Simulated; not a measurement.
# Li₃Sb: a superstructure and its bands

Li₃Sb, cubic, space group Fm3̄m (No. 225), with a = 6.573 Å. Its primitive cell is four times as large as that of a simpler lattice with one atom a cell, if the elements that take turns on its sites are counted as one. Each dot is a state; its area is the share of a small-cell state that it holds at that k. Computed with r²SCAN (a plane-wave cutoff of 500 eV and 10 × 10 × 10 k-points). Zero is the highest filled state on the path. Labels are those of the small cell's zone, taken as ideal.

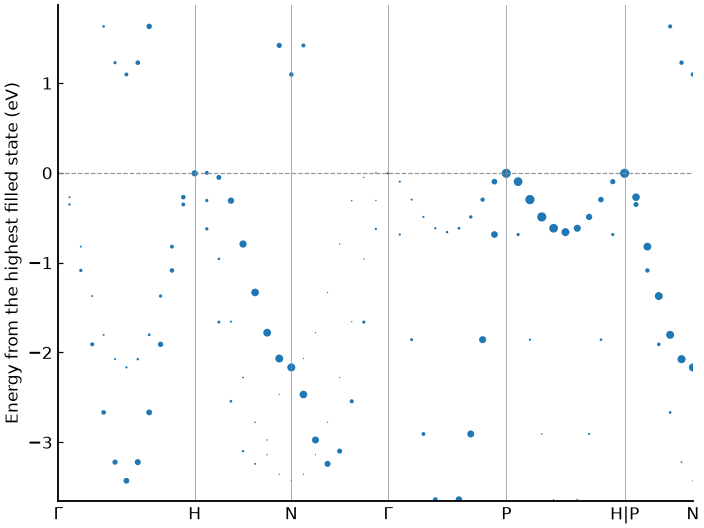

Levels that hold at least 0.8 of a state, those at one energy counted together, carry 47 % of the filled weight down to −3.7 eV, fragments under one half 31 %. Some bands run through, others break up into pieces. The gap on this path is 1.10 eV.

Gaps from this functional are too small as a rule. Spin–orbit coupling is left out; with Sb it would split and shift some states.

Measured cost: 6.6 s on 4 threads of Arm Neoverse V2, shared host (SCF, states at listed k-points, bands and DOS, r2SCAN, Li3Sb, 4 atoms, k-mesh 10×10×10, cutoff 500 eV, dense mesh 12×12×12).
